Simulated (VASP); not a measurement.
# TmSb: structure and properties in VASP, part 4 of 9

Wanted: the relaxed cell of TmSb and its properties. The start is a cell from a database of measured crystal structures.

VASP 6.6.1, plane waves and PAW; the level of theory is named at each step.

Still holding for the runs below: The cell holds one magnetic atom, so no antiferromagnetic order fits into it. The k-mesh is coarse for a metal. DFT+U on an f shell has many metastable occupations, and no search among them was made.

So far, moment of the cell, from the last line of the log (μB): step 2 (full relaxation (LDA + U)) 1.64; step 4 (density, ELF and potential (LDA + U)) 1.64.

The database entry behind the starting cell differs from later determinations by our own check (an axis about 0.4 % long against later determinations), so it need not match the best structure at ambient conditions.

### Step 5. Band structure (LDA + U)

This step: LDA, DFT+U (Tm f 7 eV), spin-polarised from a ferromagnetic start; plane waves and PAW (Tm, Sb) (VASP 6.6.1).

Levels along the symmetry lines show where the bands peak and cross; KPOINTS_OPT computes them in the converged potential.

INCAR

```
SYSTEM = TmSb
PREC = Accurate
ENCUT = 450
EDIFF = 1E-06
NELM = 150
ISMEAR = 0
SIGMA = 0.05
LREAL = .FALSE.
ALGO = Normal
GGA = CA
NBANDS = 27
ISPIN = 2
MAGMOM = 1.537 0.025
LDAU = .TRUE.
LDAUTYPE = 2
LDAUL = 3 -1
LDAUU = 7 0
LDAUJ = 0 0
LDAUPRINT = 1
LASPH = .TRUE.
LMAXMIX = 6
AMIX = 0.2
BMIX = 1E-04
AMIX_MAG = 0.8
BMIX_MAG = 1E-04
LORBIT = 11
LWAVE = .FALSE.
LCHARG = .FALSE.
KPAR = 2
```

POSCAR

```
TmSb
1.0
    0.0000000000      3.0364002567      3.0364002567
    3.0364002567      0.0000000000      3.0364002567
    3.0364002567      3.0364002567      0.0000000000
Tm Sb
1 1
Direct
    0.5000000000      0.5000000000      0.5000000000
    0.0000000000      0.0000000000      0.0000000000
```

KPOINTS

```
Automatic mesh
0
Gamma
6 6 6
0 0 0
```

KPOINTS_OPT

```
Line mode
16
Line-mode
Reciprocal
  0.00000000   0.00000000   0.00000000 GAMMA
  0.50000000   0.00000000   0.50000000 X

  0.50000000   0.00000000   0.50000000 X
  0.50000000   0.25000000   0.75000000 W

  0.50000000   0.25000000   0.75000000 W
  0.37500000   0.37500000   0.75000000 K

  0.37500000   0.37500000   0.75000000 K
  0.00000000   0.00000000   0.00000000 GAMMA

  0.00000000   0.00000000   0.00000000 GAMMA
  0.50000000   0.50000000   0.50000000 L

  0.50000000   0.50000000   0.50000000 L
  0.62500000   0.25000000   0.62500000 U

  0.62500000   0.25000000   0.62500000 U
  0.50000000   0.25000000   0.75000000 W

  0.50000000   0.25000000   0.75000000 W
  0.50000000   0.50000000   0.50000000 L

  0.50000000   0.50000000   0.50000000 L
  0.37500000   0.37500000   0.75000000 K

  0.62500000   0.25000000   0.62500000 U
  0.50000000   0.00000000   0.50000000 X
```

The projector-augmented-wave data sets are Tm and Sb (PBE family, release 64).

Run with:

```bash
mpirun -np 2 vasp_std
```

The log of the run:

```text
[... set-up lines as in an earlier step ...]
 entering main loop
       N       E                     dE             d eps       ncg     rms          rms(c)
DAV:   1     0.165618114932E+03    0.16562E+03   -0.81507E+03  2560   0.527E+03
DAV:   2     0.205308124682E+02   -0.14509E+03   -0.13661E+03  2300   0.700E+02
DAV:   3    -0.293343724509E+01   -0.23464E+02   -0.22996E+02  2328   0.109E+02
DAV:   4    -0.740503703033E+01   -0.44716E+01   -0.44213E+01  3292   0.399E+01
DAV:   5    -0.782267524892E+01   -0.41764E+00   -0.41703E+00  2810   0.123E+01    0.247E+01
DAV:   6    -0.118572330417E+02   -0.40346E+01   -0.75816E+01  2330   0.157E+02    0.552E+01
DAV:   7    -0.805525410443E+01    0.38020E+01   -0.12111E+01  2674   0.726E+01    0.269E+01
DAV:   8    -0.841502021321E+01   -0.35977E+00   -0.39754E+00  3144   0.596E+01    0.245E+01
DAV:   9    -0.533955850526E+01    0.30755E+01   -0.59210E+00  2515   0.177E+02    0.261E+01
DAV:  10    -0.544007181214E+01   -0.10051E+00   -0.17671E+00  2959   0.160E+01    0.351E+01
DAV:  11    -0.461591948698E+01    0.82415E+00   -0.15858E-01  3152   0.713E+00    0.397E+01
DAV:  12    -0.306489427573E+01    0.15510E+01   -0.32762E-01  2819   0.140E+01    0.376E+01
DAV:  13    -0.539590287116E+01   -0.23310E+01   -0.88032E-01  2713   0.867E+00    0.286E+01
DAV:  14    -0.703586496708E+01   -0.16400E+01   -0.88025E-01  3025   0.848E+00    0.161E+01
DAV:  15    -0.828446492341E+01   -0.12486E+01   -0.24045E+00  2580   0.390E+01    0.147E+01
DAV:  16    -0.829011170361E+01   -0.56468E-02   -0.33606E-01  2418   0.331E+00    0.194E+01
DAV:  17    -0.830057149754E+01   -0.10460E-01   -0.35433E-02  3127   0.123E+00    0.201E+01
DAV:  18    -0.824955397788E+01    0.51018E-01   -0.30910E-02  2664   0.296E+00    0.204E+01
DAV:  19    -0.818536744841E+01    0.64187E-01   -0.14831E-01  2433   0.571E+00    0.142E+01
DAV:  20    -0.818278004449E+01    0.25874E-02   -0.39818E-03  3009   0.520E-01    0.130E+01
DAV:  21    -0.823546403458E+01   -0.52684E-01   -0.96656E-02  2328   0.658E+00    0.602E+00
DAV:  22    -0.824964744144E+01   -0.14183E-01   -0.93377E-02  2718   0.608E+00    0.213E+01
DAV:  23    -0.824033204832E+01    0.93154E-02   -0.11451E-02  2880   0.190E+00    0.215E+01
DAV:  24    -0.823577387384E+01    0.45582E-02   -0.10977E-02  2618   0.117E+00    0.170E+01
DAV:  25    -0.823011152976E+01    0.56623E-02   -0.56075E-02  2370   0.490E+00    0.770E+00
DAV:  26    -0.823500648217E+01   -0.48950E-02   -0.43929E-03  3140   0.904E-01    0.723E+00
DAV:  27    -0.823383407922E+01    0.11724E-02   -0.12565E-03  2773   0.834E-01    0.655E+00
DAV:  28    -0.823231902812E+01    0.15151E-02   -0.16808E-03  2457   0.106E+00    0.535E+00
DAV:  29    -0.823187707324E+01    0.44195E-03   -0.11097E-03  2598   0.623E-01    0.156E+00
DAV:  30    -0.823191656841E+01   -0.39495E-04   -0.27102E-04  3245   0.309E-01    0.128E+00
DAV:  31    -0.823173788072E+01    0.17869E-03   -0.10378E-03  2422   0.829E-01    0.120E+00
DAV:  32    -0.823177593685E+01   -0.38056E-04   -0.87858E-05  2925   0.126E-01    0.106E+00
DAV:  33    -0.823177108552E+01    0.48513E-05   -0.63098E-04  2203   0.777E-01    0.510E-01
DAV:  34    -0.823179075384E+01   -0.19668E-04   -0.64284E-05  2758   0.153E-01    0.204E-01
DAV:  35    -0.823178774755E+01    0.30063E-05   -0.16471E-05  2863   0.102E-01    0.137E-01
DAV:  36    -0.823178813709E+01   -0.38955E-06   -0.30742E-06  2158   0.323E-02
   1 F= -.82317881E+01 E0= -.82185390E+01  d E =-.264982E-01  mag=     1.6406
 Start KPOINTS_OPT (optional k-point list driver)
k-point batch [1-16\160]
       N       E                     dE             ncg
DAV:   1    -0.145944925179E+03   -0.75519E+04     2565
DAV:   2    -0.257708791042E+04   -0.24311E+04     2264
DAV:   3    -0.296122322510E+04   -0.38414E+03     2214
DAV:   4    -0.303717669409E+04   -0.75953E+02     3203
DAV:   5    -0.304556453118E+04   -0.83878E+01     2832
DAV:   6    -0.304646824355E+04   -0.90371E+00     3069
DAV:   7    -0.304652473264E+04   -0.56489E-01     2688
DAV:   8    -0.304652795092E+04   -0.32183E-02     3045
DAV:   9    -0.304652813430E+04   -0.18338E-03     2629
DAV:  10    -0.304652814790E+04   -0.13599E-04     2608
DAV:  11    -0.304652814882E+04   -0.91607E-06     1656
[...]
k-point batch [145-160\160]
       N       E                     dE             ncg
DAV:   1    -0.370712051899E+03   -0.14771E+05     2604
DAV:   2    -0.266937344074E+04   -0.22987E+04     2262
DAV:   3    -0.303162169832E+04   -0.36225E+03     2313
DAV:   4    -0.310092463827E+04   -0.69303E+02     3270
DAV:   5    -0.310762853439E+04   -0.67039E+01     2714
DAV:   6    -0.310848984970E+04   -0.86132E+00     3200
DAV:   7    -0.310854387911E+04   -0.54029E-01     2618
DAV:   8    -0.310854721846E+04   -0.33393E-02     3120
DAV:   9    -0.310854742485E+04   -0.20639E-03     2501
DAV:  10    -0.310854744102E+04   -0.16169E-04     2584
DAV:  11    -0.310854744230E+04   -0.12792E-05     1549
DAV:  12    -0.310854744246E+04   -0.16818E-06     1288
```

The job ended after 4.7 min (2 MPI ranks of Intel Xeon Platinum 8488C (Sapphire Rapids), shared host; peak memory 0.4 GiB; 9.3 min of CPU time).

OUTCAR, selected parts (step 5):

```text
   k-points           NKPTS =     16   k-points in BZ     NKDIM =     16   number of bands    NBANDS=     27

   NELECT =      28.0000    total number of electrons

atom =   1  type =  1  l = 3

 onsite density matrix

spin component  1

  0.9962 -0.0000  0.0005  0.0000 -0.0000 -0.0000  0.0000
 -0.0000  0.9948  0.0000  0.0000 -0.0000  0.0000  0.0000
  0.0005  0.0000  0.9959 -0.0000  0.0000 -0.0000  0.0000
  0.0000  0.0000 -0.0000  0.9966  0.0000 -0.0000 -0.0000
 -0.0000 -0.0000  0.0000  0.0000  0.9959  0.0000 -0.0005
 -0.0000  0.0000 -0.0000 -0.0000  0.0000  0.9955 -0.0000
  0.0000  0.0000  0.0000 -0.0000 -0.0005 -0.0000  0.9962

spin component  2

  0.6804 -0.0000 -0.2428  0.0000 -0.0000  0.0000  0.0000
 -0.0000  0.9933  0.0000  0.0000 -0.0000  0.0000  0.0000
 -0.2428  0.0000  0.8058 -0.0000 -0.0000  0.0000 -0.0000
  0.0000  0.0000 -0.0000  0.4923  0.0000 -0.0000 -0.0000
 -0.0000 -0.0000 -0.0000  0.0000  0.8058 -0.0000  0.2428
  0.0000  0.0000  0.0000 -0.0000 -0.0000  0.9938  0.0000
  0.0000  0.0000 -0.0000 -0.0000  0.2428  0.0000  0.6804

 occupancies and eigenvectors

  o =  0.4923  v =  0.0000  0.0000  0.0000  0.0000  0.0000  0.0000  0.0000  0.7906  0.0000  0.6124 -0.0001  0.0029 -0.0000 -0.0038      0.0000  0.0000  0.0000  0.0000  0.0000  0.0000  0.0000  0.0000  0.0000  0.0000  0.0000  0.0000  0.0000  0.0000
  o =  0.4923  v =  0.0000  0.0000  0.0000  0.0000  0.0000  0.0000  0.0000  0.0038 -0.0000  0.0029 -0.0072 -0.6123  0.0000  0.7905      0.0000  0.0000  0.0000  0.0000  0.0000  0.0000  0.0000  0.0000  0.0000  0.0000  0.0000  0.0000  0.0000  0.0000
  o =  0.4923  v =  0.0000  0.0000  0.0000  0.0000  0.0000  0.0000  0.0000  0.0001 -0.0000  0.0001  1.0000 -0.0044  0.0000  0.0057      0.0000  0.0000  0.0000  0.0000  0.0000  0.0000  0.0000  0.0000  0.0000  0.0000  0.0000  0.0000  0.0000  0.0000
  o =  0.9933  v =  0.0000  0.0000  0.0000  0.0000  0.0000  0.0000  0.0000 -0.0000  1.0000  0.0000  0.0000 -0.0000 -0.0000 -0.0000      0.0000  0.0000  0.0000  0.0000  0.0000  0.0000  0.0000  0.0000  0.0000  0.0000  0.0000  0.0000  0.0000  0.0000
  o =  0.9938  v =  0.0000  0.0000  0.0000  0.0000  0.0000  0.0000  0.0000  0.0000 -0.0000 -0.0000  0.0000 -0.0001 -1.0000 -0.0001      0.0000  0.0000  0.0000  0.0000  0.0000  0.0000  0.0000  0.0000  0.0000  0.0000  0.0000  0.0000  0.0000  0.0000
  o =  0.9938  v =  0.0000  0.0000  0.0000  0.0000  0.0000  0.0000  0.0000 -0.0010  0.0000  0.0013 -0.0000  0.7906 -0.0002  0.6124      0.0000  0.0000  0.0000  0.0000  0.0000  0.0000  0.0000  0.0000  0.0000  0.0000  0.0000  0.0000  0.0000  0.0000
  o =  0.9938  v =  0.0000  0.0000  0.0000  0.0000  0.0000  0.0000  0.0000  0.6124  0.0000 -0.7906  0.0000  0.0013  0.0000  0.0010      0.0000  0.0000  0.0000  0.0000  0.0000  0.0000  0.0000  0.0000  0.0000  0.0000  0.0000  0.0000  0.0000  0.0000
  o =  0.9948  v =  0.0000 -1.0000 -0.0000  0.0000 -0.0000  0.0000  0.0000  0.0000  0.0000  0.0000  0.0000  0.0000  0.0000  0.0000      0.0000  0.0000  0.0000  0.0000  0.0000  0.0000  0.0000  0.0000  0.0000  0.0000  0.0000  0.0000  0.0000  0.0000
  o =  0.9955  v = -0.0000  0.0000  0.0000  0.0000  0.0000  1.0000  0.0000  0.0000  0.0000  0.0000  0.0000  0.0000  0.0000  0.0000      0.0000  0.0000  0.0000  0.0000  0.0000  0.0000  0.0000  0.0000  0.0000  0.0000  0.0000  0.0000  0.0000  0.0000
  o =  0.9955  v =  0.6112  0.0000 -0.7891 -0.0000  0.0490 -0.0000  0.0379  0.0000  0.0000  0.0000  0.0000  0.0000  0.0000  0.0000      0.0000  0.0000  0.0000  0.0000  0.0000  0.0000  0.0000  0.0000  0.0000  0.0000  0.0000  0.0000  0.0000  0.0000
  o =  0.9955  v =  0.0379  0.0000 -0.0490  0.0000 -0.7891  0.0000 -0.6112  0.0000  0.0000  0.0000  0.0000  0.0000  0.0000  0.0000      0.0000  0.0000  0.0000  0.0000  0.0000  0.0000  0.0000  0.0000  0.0000  0.0000  0.0000  0.0000  0.0000  0.0000
  o =  0.9966  v =  0.0030 -0.0000  0.0023  0.1265  0.6074 -0.0000 -0.7842  0.0000  0.0000  0.0000  0.0000  0.0000  0.0000  0.0000      0.0000  0.0000  0.0000  0.0000  0.0000  0.0000  0.0000  0.0000  0.0000  0.0000  0.0000  0.0000  0.0000  0.0000
  o =  0.9966  v =  0.7906 -0.0000  0.6124 -0.0005 -0.0023 -0.0000  0.0030  0.0000  0.0000  0.0000  0.0000  0.0000  0.0000  0.0000      0.0000  0.0000  0.0000  0.0000  0.0000  0.0000  0.0000  0.0000  0.0000  0.0000  0.0000  0.0000  0.0000  0.0000
  o =  0.9966  v =  0.0000  0.0000  0.0000  0.9920 -0.0775 -0.0000  0.1000  0.0000  0.0000  0.0000  0.0000  0.0000  0.0000  0.0000      0.0000  0.0000  0.0000  0.0000  0.0000  0.0000  0.0000  0.0000  0.0000  0.0000  0.0000  0.0000  0.0000  0.0000

 E-fermi :   4.0184

 spin component 1
 k-point     1 :       0.0000    0.0000    0.0000
  band No.  band energies     occupation
    ...
      8      -0.9799      1.00000
      9      -0.3681      1.00000
     10      -0.3681      1.00000
     11      -0.3681      1.00000
     12      -0.2231      1.00000
     13       5.4933      0.00000
     14       5.4933      0.00000
     15       5.4933      0.00000
     16       6.3127      0.00000
     17       6.3127      0.00000
    ...

 k-point     2 :       0.1667    0.0000    0.0000
  band No.  band energies     occupation
    ...
      9      -0.3750      1.00000
     10      -0.3750      1.00000
     11      -0.3677      1.00000
     12      -0.2182      1.00000
     13       3.4362      1.00000
     14       4.3624      0.00000
     15       4.3624      0.00000
     16       6.7482      0.00000
     17       6.7778      0.00000
     18       6.7778      0.00000
    ...

  Total        0.1165674      0.1165674      0.1165674     -0.0000000     -0.0000000      0.0000000
  in kB        3.3356523      3.3356523      3.3356523     -0.0000000     -0.0000000      0.0000000
  external PRESSURE =       3.3356523 kB  Pullay stress =       0.0000000 kB

  FREE ENERGIE OF THE ION-ELECTRON SYSTEM (eV)
  ---------------------------------------------------
  free  energy   TOTEN  =        -8.2317881371 eV

  energy  without entropy=       -8.2052899519  energy(sigma->0) =       -8.21853904

 magnetization (x)
# of ion       s       p       d       f       tot
--------------------------------------------------
    1        0.003  -0.010   0.026   1.519   1.538
    2        0.000   0.024   0.001   0.000   0.025
--------------------------------------------------
tot          0.003   0.014   0.027   1.519   1.563

[... 8 parts as in an earlier step ...]

[... 14 further parts left out ...]
```

Spin-orbit coupling is off here; with elements this heavy it splits and shifts levels by tenths of an eV or more.

Numbers from this step:

* SCF cycles: 36
* bands: 27
* Fermi energy: 4.018 eV
* pressure: 0.3336 GPa
* moment of the cell, from the last line of the log: 1.641 μB

Spin up. Electronic bands along the path, in eV, zero at the Fermi level; # counts the bands kept:

```tsv
point	#8	#9	#10	#11	#12	#13	#14	#15
Γ	-4.24	1.47	1.47	1.47	2.29	2.29	2.29	3.12
X	-4.21	-2.37	-0.07	-0.07	0.45	3.13	4.17	5.51
W	-4.21	-1.84	-1.84	-1.77	3.63	3.63	3.71	5.52
K	-4.21	-2.22	-2.13	-0.62	1.96	4.59	4.88	5.35
Γ	-4.24	1.47	1.47	1.47	2.29	2.29	2.29	3.12
L	-4.22	-3.95	-1.06	-1.06	4.18	4.50	4.60	4.60
U	-4.21	-2.22	-2.13	-0.62	1.96	4.59	4.88	5.35
W	-4.21	-1.84	-1.84	-1.77	3.63	3.63	3.71	5.52
L	-4.22	-3.95	-1.06	-1.06	4.18	4.50	4.60	4.60
K	-4.21	-2.22	-2.13	-0.62	1.96	4.59	4.88	5.35
jump to U	-4.21	-2.22	-2.13	-0.62	1.96	4.59	4.88	5.35
X	-4.21	-2.37	-0.07	-0.07	0.45	3.13	4.17	5.51
```

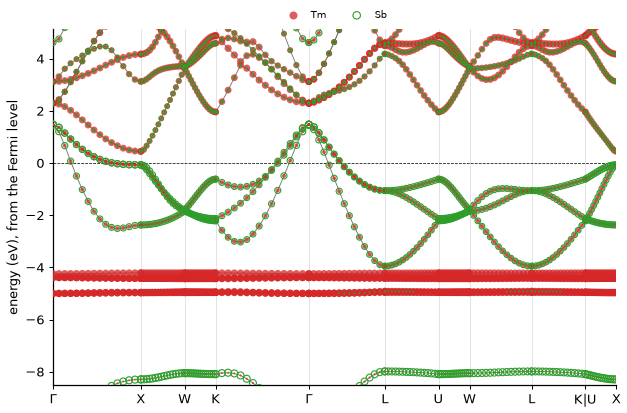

Electronic bands along the path; dots are coloured as in the legend, and their area grows with the weight.

Spin down. Electronic bands along the path, in eV, zero at the Fermi level; # counts the bands kept:

```tsv
point	#7	#8	#9	#10	#11	#12	#13	#14
Γ	-0.30	-0.30	1.87	1.87	1.87	2.38	2.38	2.38
X	-0.36	-0.36	-0.03	0.36	0.36	0.52	3.25	4.37
W	-1.77	-1.67	-0.03	-0.03	0.00	3.74	3.74	3.87
K	-2.06	-0.60	-0.03	-0.02	0.06	2.07	4.75	5.01
Γ	-0.30	-0.30	1.87	1.87	1.87	2.38	2.38	2.38
L	-0.98	-0.98	-0.04	-0.01	-0.01	4.37	4.62	4.73
U	-2.06	-0.60	-0.03	-0.02	0.06	2.07	4.75	5.01
W	-1.77	-1.67	-0.03	-0.03	0.00	3.74	3.74	3.87
L	-0.98	-0.98	-0.04	-0.01	-0.01	4.37	4.62	4.73
K	-2.06	-0.60	-0.03	-0.02	0.06	2.07	4.75	5.01
jump to U	-2.06	-0.60	-0.03	-0.02	0.06	2.07	4.75	5.01
X	-0.36	-0.36	-0.03	0.36	0.36	0.52	3.25	4.37
```

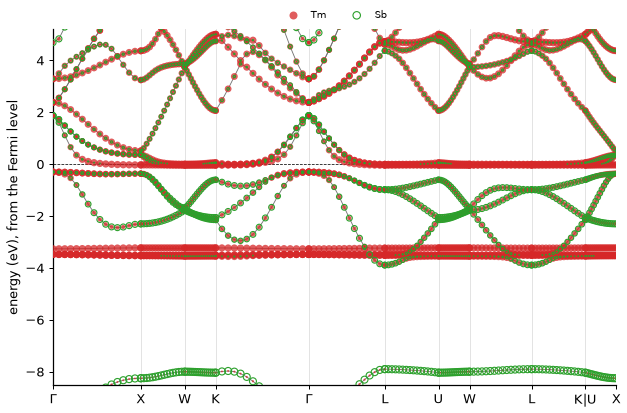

Electronic bands along the path; dots are coloured as in the legend, and their area grows with the weight.

At the settings of the relaxation, from a rebuilt basis or a loop that stopped before the stress settled, the cell is under a pressure of 0.3 GPa.

[end of part 4 of 9]

[Lines on the potential files, build, host, timing and source positions are cut from VASP's logs without a mark.]

[Logs are printed without paths, hosts, clocks, repeated set-up lines and the standing remarks that a program may print on its own settings, such as how far it seeks lower states.]

[Hosts, paths, dates, database ids (printed as entryN), source tags and the programs' standing remarks are cut or masked in the printed files.]

[A measured line is paired with the nearest computed mode of its activity, which favours agreement.]

[In band tables of VASP the shares of atoms and orbitals are scaled to a sum of 1 inside the atoms' spheres.]
